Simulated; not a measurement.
**Run report: CH6FNSSi, single-point calculation**

CH6FNSSi, computed with RKS B97/ANO-RCC-VTZP.

The geometry comes from this level: PBE0-D4/def2-TZVP.

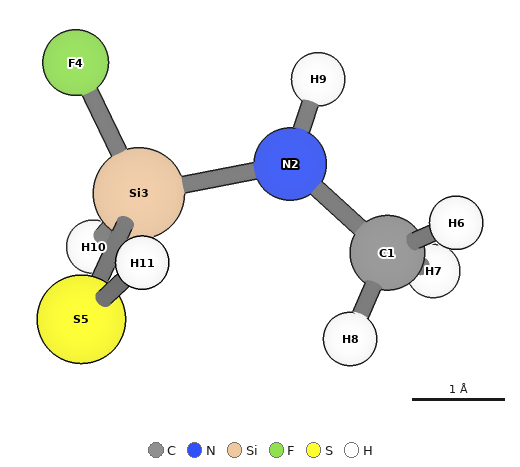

*The input geometry (ball-and-stick view, seen at a tilt; atoms are numbered from 1 in the order of the input).*

## Input file
```yaml
crystal:
  periodic: [false, false, false]
  atoms:
    - {symbol: C, position_ang: [-0.543466, -0.751725, 1.228149]}
    - {symbol: N, position_ang: [0.140599, 0.387900, 0.655727]}
    - {symbol: Si, position_ang: [0.867984, 0.473436, -0.871930]}
    - {symbol: F, position_ang: [1.250501, 2.015044, -1.042315]}
    - {symbol: S, position_ang: [-0.439981, -0.242756, -2.380064]}
    - {symbol: H, position_ang: [-1.443168, -0.440910, 1.766980]}
    - {symbol: H, position_ang: [0.087255, -1.324808, 1.917142]}
    - {symbol: H, position_ang: [-0.859382, -1.425558, 0.429446]}
    - {symbol: H, position_ang: [0.386763, 1.105205, 1.319838]}
    - {symbol: H, position_ang: [2.119359, -0.287693, -1.094624]}
    - {symbol: H, position_ang: [-1.501162, 0.434764, -1.907746]}
basis:
  gaussian: {orbitals: ANO-RCC-VTZP}
hamiltonian: {xc: {name: B97}}
```

Launch command:
```bash
dft run in.yaml --threads 4 --pin off --events-out ev --progress --plain --max-ram 10444MiB
```

## What the program printed
```
Functional definition: B97
  name "B97"
  cite "Becke, J. Chem. Phys. 107, 8554 (1997) doi:10.1063/1.475007"
  parameter cx = 0.1943
  parameter cx0 = 0.8094
  parameter cx1 = 0.5073
  parameter cx2 = 0.7481
  parameter css0 = 0.1737
  parameter css1 = 2.3487
  parameter css2 = -2.4868
  parameter cos0 = 0.9454
  parameter cos1 = 0.7471
  parameter cos2 = -4.5961
  exchange = spin_sum(e_x_unif_s*poly(b97_u_x, cx0, cx1, cx2)) + cx*exact_x
  correlation = spin_sum(e_c_pw_same_spin*poly(b97_u_same, css0, css1, css2))
      + integral(e_c_pw_opposite_spin*poly(b97_u_opposite, cos0, cos1, cos2))
1717 factors; their error is unknown
mean field evaluation 1: about -24097.9827 eV, gradient 6.8e1 eV
mean field evaluation 2: about -24084.7276 eV, gradient 1.0e2 eV
mean field evaluation 4: about -24106.7916 eV, gradient 5.6e0 eV
mean field evaluation 8: about -24106.9618 eV, gradient 2.6e-1 eV
mean field evaluation 16: about -24106.9619 eV, gradient 8.1e-5 eV
mean field -24106.96189798 eV, -885.9145094653 hartree, gradient 8.1e-5 eV, S^2 0.000000; 0 other end points of the search recorded, 0 dependent functions left out
reference -24106.96193941 eV, -885.9145109878 hartree; 29, 29 occupied and 213, 213 virtual orbitals, 1717 factors
Total energy: -24106.96193941 eV, -885.9145109878 hartree
Relativity: scalar
```

## Summary

- outcome: converged
- total energy: −24106.9619 eV
- SCF solution under orbital rotations: stable
- hardware: 4 threads of AMD EPYC, 23 GiB of memory available, shared host
- wall time: 7.5 s (CPU time 28 s)
- peak memory: 0.71 GiB
